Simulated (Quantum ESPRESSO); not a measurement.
# Atomic motion in the optical modes of K₂Se

K₂Se in the cubic space group Fm3̄m, a = 7.451 Å. Drawn are two of the zone-centre modes. The arrows give direction and relative size of each atom's displacement. Modes computed with LDA in Quantum ESPRESSO by linear response (a plane-wave cutoff of 1061 eV and 6 × 6 × 6 k-points), at the computed lattice constants.

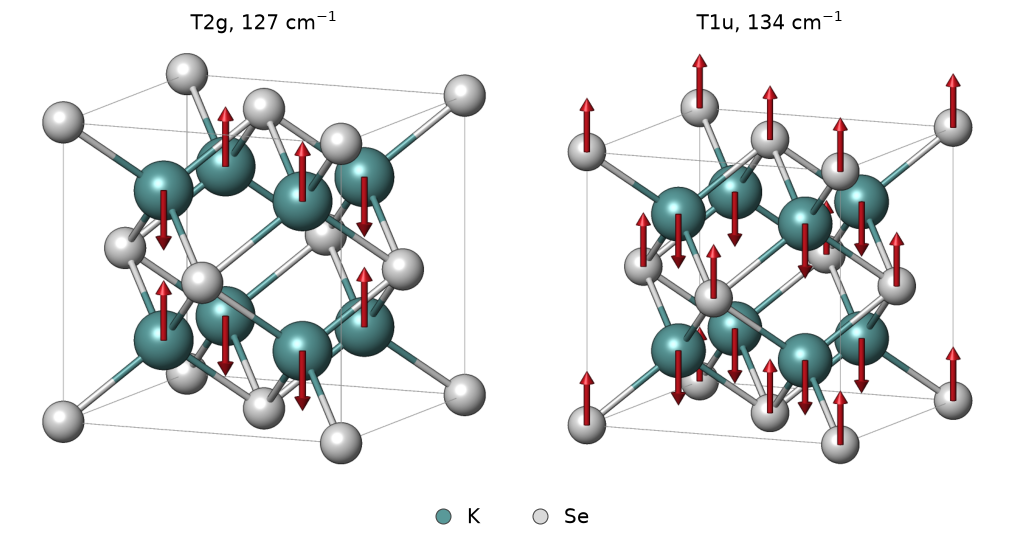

The T2g mode at 127 cm⁻¹ is threefold, so the motion can also point elsewhere; in it only K atoms move. The T1u mode at 134 cm⁻¹ is threefold, so the motion can also point elsewhere; in it K has 50 % of the kinetic energy.

Measured cost of this study's runs, whether or not they are used above (LDA, K2Se, 3 atoms, k-mesh 6×6×6, cutoff 78 Ry), all on 4 MPI ranks of Arm Neoverse V1, shared host:

| program | run | wall time |
| --- | --- | --- |
| Quantum ESPRESSO's pw.x | SCF | 20 s |
| Quantum ESPRESSO's ph.x | phonons by linear response | 15 min |

Each time is that of one step. Some steps read the files of earlier runs, which need not all be listed here.

[This study's Quantum ESPRESSO runs used version 7.5.]
